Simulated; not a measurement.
# Ru (P6_3/mmc, 2 atoms in the cell): stress along the axis against strain, fitted and tested on a withheld row

System: Ru (P6_3/mmc, 2 atoms in the cell), 2 Ru in the cell. From the study “Ru (P6_3/mmc, 2 atoms in the cell) under uniaxial strain along c”.

Method: DFT PBEsol, scalar-relativistic, plane waves, PAW; PAW set soft_1. Settings shared by all rows: cutoff 420 eV. The PAW files were made for PBE; the program adapts parts of them to the functional of the run, but their partial waves stay those of PBE, an approximation that was not tested in this session. Only the zone centre was solved, so an instability at another wavevector cannot show here.

Stress is positive in compression; energies are extrapolated to zero smearing, and E0 is that at rest; the edges not held and the atoms are relaxed in each cell; all runs use 18×18×12 k points and Methfessel-Paxton smearing of 0.2 eV.

The table, with one value held back:

| strain (%) | stress along the axis (GPa) |
| --- | --- |
| -4 | 26.10 |
| -3 | 19.30 |
| -2 | 12.69 |
| -1 | 6.23 |
| 0 | 0.00 |
| 1 | ? |
| 2 | -11.58 |
| 3 | -16.93 |
| 4 | -22.03 |

**Question.** Fit the rows given and predict the stress along the axis at strain = 1 %.

**Law.** Hooke's law makes the stress proportional to the strain at first, and higher-order elasticity bends the line, so a cubic is fitted; stress is positive in compression. In symbols, σ = c0 + c1 x + c2 x² + c3 x³, x in %, with stress along the axis in GPa.

**Fit.** Least squares on 8 rows gives c0 = 0.035394, c1 = -6.077, c2 = 0.12583 and c3 = 0.003853.

| strain (%) | computed | fit | computed − fit |
| --- | --- | --- | --- |
| -4 | 26.10 | 26.110 | -0.010 |
| -3 | 19.30 | 19.295 | 0.005 |
| -2 | 12.69 | 12.662 | 0.028 |
| -1 | 6.23 | 6.234 | -0.004 |
| 0 | 0.00 | 0.035 | -0.035 |
| 2 | -11.58 | -11.584 | 0.004 |
| 3 | -16.93 | -16.959 | 0.029 |
| 4 | -22.03 | -22.013 | -0.017 |

The slope at zero strain gives a Young’s modulus of −100 c1 = 608 GPa along c.

**Prediction.** At strain = 1 % the law predicts -5.912 GPa. The computed value is -5.95 GPa, 0.038 below the prediction (0.6 % of it). The row lies between fitted rows, so this is an interpolation. The miss is 1.9 times the rms residual of the fit, 0.020.

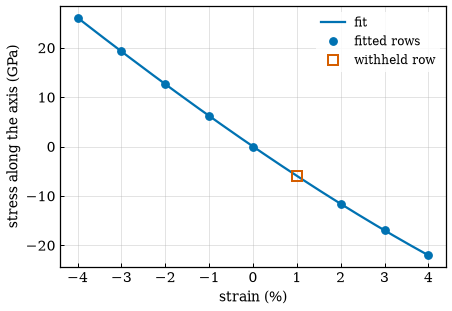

The rows, the fitted law and the withheld row.

Wall times in the study that this comes from, which may hold more runs than are used here (PBEsol, Ru, 2 atoms, cutoff 420 eV), all on 4 threads of Intel Xeon at 2.50GHz (Skylake/Cascade Lake), shared host:

| run | k-mesh | runs | wall time |
| --- | --- | --- | --- |
| cell relaxation | 18×18×10 | 1 | 25 s |
| cell relaxation | 18×18×12 | 9 | 21 to 73 s each |
| DFPT phonons | 18×18×12 | 9 | 55 to 87 s each |

[Hosts, paths, dates, database ids (printed as entryN), source tags and the programs' standing remarks are cut or masked in the printed files.]
